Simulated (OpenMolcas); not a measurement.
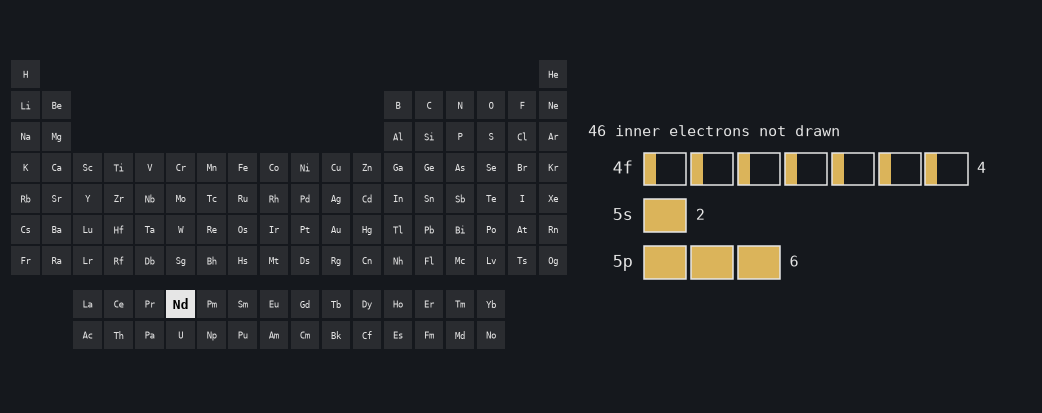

Left, the place of neodymium in the periodic table; right, the outer shells of the leading configuration of the lowest level: a box for each of the 2l + 1 orbitals, shaded by the share of the shell that is filled, with the electron count at the right.

# Multiconfigurational calculation for Nd²⁺ (part 1 of 2)

System: Nd²⁺, among 6 point charges of −2 e at 2.71 Å, octahedron (Oh), whose field is part of the energies.
Method: state-averaged CASSCF, active space 4 electrons in the shell 4f, basis ANO-RCC-VDZP, DKH2 scalar Hamiltonian, spin-orbit coupling by RASSI with atomic mean-field integrals (OpenMolcas).

**Results in brief**

- outcome: converged
- energy of the lowest spin-free term: −9620.15731 hartree
- energy of the lowest spin-orbit level: −9620.17208 hartree
- largest spread among components of a term: 0.0 cm⁻¹
- hardware: 1 thread of Arm Neoverse N1, 24 GiB of memory available, shared host
- wall time: 99 s

**Remarks**

Without dynamic correlation the splittings between terms come out too large, often by 20 to 50 %. Limits: high states of lower spin left out of the spin-orbit mixing; point charges have no covalency; spin-free states above about 34,000 cm⁻¹ are left out of the spin-orbit step.

**The input**
```
&GATEWAY
Coord
1

Nd 0.0 0.0 0.0
Basis=ANO-RCC-VDZP
Group=XYZ
NoMove
AngMom=0.0 0.0 0.0
AMFI
XField
3 Angstrom 0
2.710000 0.000000 0.000000 -2.000000
0.000000 2.710000 0.000000 -2.000000
0.000000 0.000000 2.710000 -2.000000
&SEWARD
&RASSCF
FileOrb=start.orb
Symmetry=1
Spin=5
nActEl=4 0 0
Inactive=15 12
Ras2=0 7
CIRoot=35 35 1
SDav=35
CIMx=300
Iter=120 100
PrWF=0.3
OrbListing=Nothing
MaxOrb=0
>>> COPY $Project.JobIph JOB001
&RASSCF
FileOrb=start.orb
Symmetry=1
Spin=3
nActEl=4 0 0
Inactive=15 12
Ras2=0 7
CIRoot=162 162 1
SDav=210
CIMx=300
Iter=120 100
PrWF=0.3
OrbListing=Nothing
MaxOrb=0
CIOnly
>>> COPY $Project.JobIph JOB002
&RASSCF
FileOrb=start.orb
Symmetry=1
Spin=1
nActEl=4 0 0
Inactive=15 12
Ras2=0 7
CIRoot=162 162 1
SDav=196
CIMx=300
Iter=120 100
PrWF=0.3
OrbListing=Nothing
MaxOrb=0
CIOnly
>>> COPY $Project.JobIph JOB003
&RASSI
NrOfJobIphs=3 32 106 31
1 2 3 4 5 6 7 8 9 10 11 12 13 14 15 16 17 18 19 20 21 22 23 24 25 26 27
28 29 30 31 32
1 2 3 4 5 6 7 8 9 10 11 12 13 14 15 16 17 18 19 20 21 22 23 24 25 26 27
28 29 30 31 32 33 34 35 36 37 38 39 40 41 42 43 44 45 46 47 48 49 50 51
52 53 54 55 56 57 58 59 60 61 62 63 64 65 66 67 68 69 70 71 72 73 74 75
76 77 78 79 80 81 82 83 84 85 86 87 88 89 90 91 92 93 94 95 96 97 98 99
100 101 102 103 104 105 106
1 2 3 4 5 6 7 8 9 10 11 12 13 14 15 16 17 18 19 20 21 22 23 24 25 26 27
28 29 30 31
IphNames
JOB001
JOB002
JOB003
EJob
SpinOrbit
DIPRint=1.0
SOCoupling=1000.0
Subsets=2
Property=9
'ANGMOM' 1 'ANGMOM' 2 'ANGMOM' 3 'MLTPL  1' 1 'MLTPL  1' 2 'MLTPL  1' 3
'AMFI' 1 'AMFI' 2 'AMFI' 3
SOProperty=3
'ANGMOM' 1 'ANGMOM' 2 'ANGMOM' 3
```

The file start.orb holds starting orbitals from an earlier step. A driver script formed the levels outside the program, from RASSI's spin-orbit matrix and the active-space energies, averaged over the components of each term or state.

Launched with:
```bash
OMP_NUM_THREADS=1 MOLCAS_MEM=2252 MOLCAS_PROJECT=a pymolcas a.inp > a.log  # once for each step of the input, in one work folder
```

**Output (extracts)**
```
--- SEWARD ---
Basis set label: ND.ANO-RCC...7S6P4D2F1G.

      Electronic valence basis set:
      ------------------
      Associated Effective Charge  60.000000 au
      Associated Actual Charge     60.000000 au
      Nuclear Model: Point charge

      Shell  nPrim  nBasis  Cartesian Spherical Contaminant
         s      25       7        X
         p      22       6        X
         d      15       4                 X
         f      11       2                 X
         g       4       1                 X
                  Relativistic Douglas-Kroll-Hess integrals:
                    - DKH order of Hamiltonian: 2
                    - DKH order of Properties : 0
                  Atomic mean-field integrals
--- RASSCF ---
Wave function specifications:
      -----------------------------

      Number of closed shell electrons          54
      Number of electrons in active shells       4
      Max number of holes in RAS1 space          0
      Max nr of electrons in RAS3 space          0
      Number of inactive orbitals               27
      Number of active orbitals                  7
      Number of secondary orbitals              34
      Spin quantum number                      2.0
      State symmetry                             1
Orbital specifications:
      -----------------------

      Symmetry species                           1   2
                                                ag  au
      Frozen orbitals                            0   0
      Inactive orbitals                         15  12
      Active orbitals                            0   7
      RAS1 orbitals                              0   0
      RAS2 orbitals                              0   7
      RAS3 orbitals                              0   0
      Secondary orbitals                        21  13
      Deleted orbitals                           0   0
      Number of basis functions                 36  32
      Number of CSFs                            35
      Number of root(s) required                35
      Iter CI   SX   CI       RASSCF       Energy    max ROT     max BLB   max BLB  Level Ln srch  Step   QN
          iter iter root      energy       change     param      element    value   shift minimum  type update
 Nr of preliminary CI iterations:   1
      Total energies have been shifted. Add                -9000.00 au
        1   1    9    0  -620.08519226    0.00E+00   3.59E-02   13  26 1  4.29E-02*  0.84   0.00    SX    NO
        2   1    9    0  -620.09498727   -9.80E-03* -1.52E-02   14  27 1 -2.56E-02*  0.75   0.00    SX    NO
        3   1    9    0  -620.09619838   -1.21E-03* -1.42E-02   12  29 2  5.06E-03*  0.77   0.00    SX    NO
        4   1    8    0  -620.09653591   -3.38E-04* -1.10E-02   15  16 1  3.61E-03*  0.76   0.00    SX    NO
        5   1    7    0  -620.09671131   -1.75E-04* -4.22E-02   16  22 2  1.61E-03*  0.76   2.50    QN   YES
        6   1    8    0  -620.09706435   -3.53E-04*  1.49E-02   12  29 2 -2.19E-03*  0.75   1.27    QN   YES
        7   1    8    0  -620.09711469   -5.03E-05* -4.59E-03   12  29 2 -1.57E-03*  0.74   1.38    QN   YES
        8   1    8    0  -620.09712985   -1.52E-05* -8.60E-04   12  22 2 -5.87E-04*  0.74   1.35    QN   YES
        9   1    7    0  -620.09713244   -2.59E-06* -4.74E-04   12  22 2 -2.24E-04*  0.74   1.20    QN   YES
       10   1    6    0  -620.09713266   -2.14E-07* -1.16E-04   12  29 2  7.01E-05   0.74   1.21    QN   YES
       11   1    5    0  -620.09713267   -1.67E-08*  9.60E-06   15  16 1  2.36E-05   0.74   1.20    QN   YES
       12   1    4    0  -620.09713268   -1.40E-09   1.34E-05   11  24 2 -4.90E-06   0.74   1.23    QN   YES
      Convergence after 12 iterations
       13   1    4    0  -620.09713268   -1.53E-10   1.34E-05   11  24 2 -1.85E-06   0.74   1.23    QN   YES
      Natural orbitals and occupation numbers for root  1
      sym 2:   0.572181   0.799309   0.494716   0.494716   0.494716   0.572180   0.572181
      Natural orbitals and occupation numbers for root  2
      sym 2:   0.909089   0.414712   0.610331   0.821094   0.191006   0.499983   0.553784
      Natural orbitals and occupation numbers for root  3
      sym 2:   0.553784   0.821094   0.191006   0.414711   0.610332   0.499983   0.909090
::    RASSCF root number  1 Total energy:  -9620.15730919
::    RASSCF root number  2 Total energy:  -9620.15726973
::    RASSCF root number  3 Total energy:  -9620.15726973
::    RASSCF root number  4 Total energy:  -9620.15726973
::    RASSCF root number  5 Total energy:  -9620.15722919
::    RASSCF root number  6 Total energy:  -9620.15722919
::    RASSCF root number  7 Total energy:  -9620.15722919
::    RASSCF root number  8 Total energy:  -9620.15649338
::    RASSCF root number  9 Total energy:  -9620.15649338
::    RASSCF root number 10 Total energy:  -9620.15638709
::    RASSCF root number 11 Total energy:  -9620.15638709
::    RASSCF root number 12 Total energy:  -9620.15638709
::    RASSCF root number 13 Total energy:  -9620.15617101
::    RASSCF root number 14 Total energy:  -9620.09815278
::    RASSCF root number 15 Total energy:  -9620.09743269
::    RASSCF root number 16 Total energy:  -9620.09743269
::    RASSCF root number 17 Total energy:  -9620.09743269
::    RASSCF root number 18 Total energy:  -9620.09721478
::    RASSCF root number 19 Total energy:  -9620.09652894
::    RASSCF root number 20 Total energy:  -9620.09652894
::    RASSCF root number 21 Total energy:  -9620.09652894
::    RASSCF root number 22 Total energy:  -9620.06444916
::    RASSCF root number 23 Total energy:  -9620.06352912
::    RASSCF root number 24 Total energy:  -9620.06352912
::    RASSCF root number 25 Total energy:  -9620.06352912
::    RASSCF root number 26 Total energy:  -9620.06281504
::    RASSCF root number 27 Total energy:  -9620.06281503
::    RASSCF root number 28 Total energy:  -9620.06206025
::    RASSCF root number 29 Total energy:  -9620.06206025
::    RASSCF root number 30 Total energy:  -9620.06206024
--- RASSCF ---
Wave function specifications:
      -----------------------------

      Number of closed shell electrons          54
      Number of electrons in active shells       4
      Max number of holes in RAS1 space          0
      Max nr of electrons in RAS3 space          0
      Number of inactive orbitals               27
      Number of active orbitals                  7
      Number of secondary orbitals              34
      Spin quantum number                      1.0
      State symmetry                             1
Orbital specifications:
      -----------------------

      Symmetry species                           1   2
                                                ag  au
      Frozen orbitals                            0   0
      Inactive orbitals                         15  12
      Active orbitals                            0   7
      RAS1 orbitals                              0   0
      RAS2 orbitals                              0   7
      RAS3 orbitals                              0   0
      Secondary orbitals                        21  13
      Deleted orbitals                           0   0
      Number of basis functions                 36  32
      Number of CSFs                           210
      Number of root(s) required               162
      Iter CI   SX   CI       RASSCF       Energy    max ROT     max BLB   max BLB  Level Ln srch  Step   QN
          iter iter root      energy       change     param      element    value   shift minimum  type update
 Nr of preliminary CI iterations:   1
        1   1    0    0 -9620.01639394    0.00E+00   0.00E+00   18  31 2 -7.14E-03*  0.00   0.00    SX    NO
      Natural orbitals and occupation numbers for root  1
      sym 2:   0.596033   0.555362   0.552180   0.552179   0.552180   0.596033   0.596033
      Natural orbitals and occupation numbers for root  2
      sym 2:   0.594398   0.570094   0.570978   0.530308   0.570978   0.568847   0.594398
      Natural orbitals and occupation numbers for root  3
      sym 2:   0.573700   0.560092   0.530970   0.580966   0.565925   0.594410   0.593936
::    RASSCF root number  1 Total energy:  -9620.08682326
::    RASSCF root number  2 Total energy:  -9620.08655013
::    RASSCF root number  3 Total energy:  -9620.08655012
::    RASSCF root number  4 Total energy:  -9620.08655012
::    RASSCF root number  5 Total energy:  -9620.08622666
::    RASSCF root number  6 Total energy:  -9620.08622666
::    RASSCF root number  7 Total energy:  -9620.08622666
::    RASSCF root number  8 Total energy:  -9620.08600358
::    RASSCF root number  9 Total energy:  -9620.08600358
::    RASSCF root number 10 Total energy:  -9620.08592592
::    RASSCF root number 11 Total energy:  -9620.08592592
::    RASSCF root number 12 Total energy:  -9620.08592592
::    RASSCF root number 13 Total energy:  -9620.08559246
::    RASSCF root number 14 Total energy:  -9620.08559246
::    RASSCF root number 15 Total energy:  -9620.08559246
::    RASSCF root number 16 Total energy:  -9620.06682973
::    RASSCF root number 17 Total energy:  -9620.06682973
::    RASSCF root number 18 Total energy:  -9620.06679017
::    RASSCF root number 19 Total energy:  -9620.06679017
::    RASSCF root number 20 Total energy:  -9620.06679017
::    RASSCF root number 21 Total energy:  -9620.06601694
::    RASSCF root number 22 Total energy:  -9620.06601694
::    RASSCF root number 23 Total energy:  -9620.06601694
::    RASSCF root number 24 Total energy:  -9620.06600726
::    RASSCF root number 25 Total energy:  -9620.06600726
::    RASSCF root number 26 Total energy:  -9620.06600725
::    RASSCF root number 27 Total energy:  -9620.05947372
::    RASSCF root number 28 Total energy:  -9620.05947372
::    RASSCF root number 29 Total energy:  -9620.05947372
::    RASSCF root number 30 Total energy:  -9620.05874898
--- RASSCF ---
Wave function specifications:
      -----------------------------

      Number of closed shell electrons          54
      Number of electrons in active shells       4
      Max number of holes in RAS1 space          0
      Max nr of electrons in RAS3 space          0
      Number of inactive orbitals               27
      Number of active orbitals                  7
      Number of secondary orbitals              34
      Spin quantum number                      0.0
      State symmetry                             1
Orbital specifications:
      -----------------------

      Symmetry species                           1   2
                                                ag  au
      Frozen orbitals                            0   0
      Inactive orbitals                         15  12
      Active orbitals                            0   7
      RAS1 orbitals                              0   0
      RAS2 orbitals                              0   7
      RAS3 orbitals                              0   0
      Secondary orbitals                        21  13
      Deleted orbitals                           0   0
      Number of basis functions                 36  32
      Number of CSFs                           196
      Number of root(s) required               162
      Iter CI   SX   CI       RASSCF       Energy    max ROT     max BLB   max BLB  Level Ln srch  Step   QN
          iter iter root      energy       change     param      element    value   shift minimum  type update
 Nr of preliminary CI iterations:   1
        1   1    0    0 -9619.95641695    0.00E+00   0.00E+00   18  31 2 -1.23E-02*  0.00   0.00    SX    NO
      Natural orbitals and occupation numbers for root  1
      sym 2:   0.254748   0.938136   0.741923   0.743196   0.645392   0.331679   0.344926
      Natural orbitals and occupation numbers for root  2
      sym 2:   0.254748   0.938136   0.645392   0.743196   0.344925   0.331679   0.741924
      Natural orbitals and occupation numbers for root  3
      sym 2:   0.329739   0.938055   0.745215   0.642874   0.745214   0.269163   0.329740
::    RASSCF root number  1 Total energy:  -9620.04326053
::    RASSCF root number  2 Total energy:  -9620.04326053
::    RASSCF root number  3 Total energy:  -9620.04326053
::    RASSCF root number  4 Total energy:  -9620.04300918
::    RASSCF root number  5 Total energy:  -9620.04300918
::    RASSCF root number  6 Total energy:  -9620.04300917
::    RASSCF root number  7 Total energy:  -9620.04296625
::    RASSCF root number  8 Total energy:  -9620.04296625
::    RASSCF root number  9 Total energy:  -9620.04293312
::    RASSCF root number 10 Total energy:  -9620.04263181
::    RASSCF root number 11 Total energy:  -9620.04263181
::    RASSCF root number 12 Total energy:  -9620.04263181
::    RASSCF root number 13 Total energy:  -9620.04250833
::    RASSCF root number 14 Total energy:  -9620.04250833
::    RASSCF root number 15 Total energy:  -9620.04250832
::    RASSCF root number 16 Total energy:  -9620.04243629
::    RASSCF root number 17 Total energy:  -9620.04243628
::    RASSCF root number 18 Total energy:  -9620.02998788
::    RASSCF root number 19 Total energy:  -9620.02998788
::    RASSCF root number 20 Total energy:  -9620.02977376
::    RASSCF root number 21 Total energy:  -9620.02977376
::    RASSCF root number 22 Total energy:  -9620.02977376
::    RASSCF root number 23 Total energy:  -9620.02057403
::    RASSCF root number 24 Total energy:  -9620.02057403
::    RASSCF root number 25 Total energy:  -9620.02057403
::    RASSCF root number 26 Total energy:  -9620.01967165
::    RASSCF root number 27 Total energy:  -9620.01967165
::    RASSCF root number 28 Total energy:  -9620.01962132
::    RASSCF root number 29 Total energy:  -9620.01962131
::    RASSCF root number 30 Total energy:  -9620.01962131
```

(Continued in part 2.)
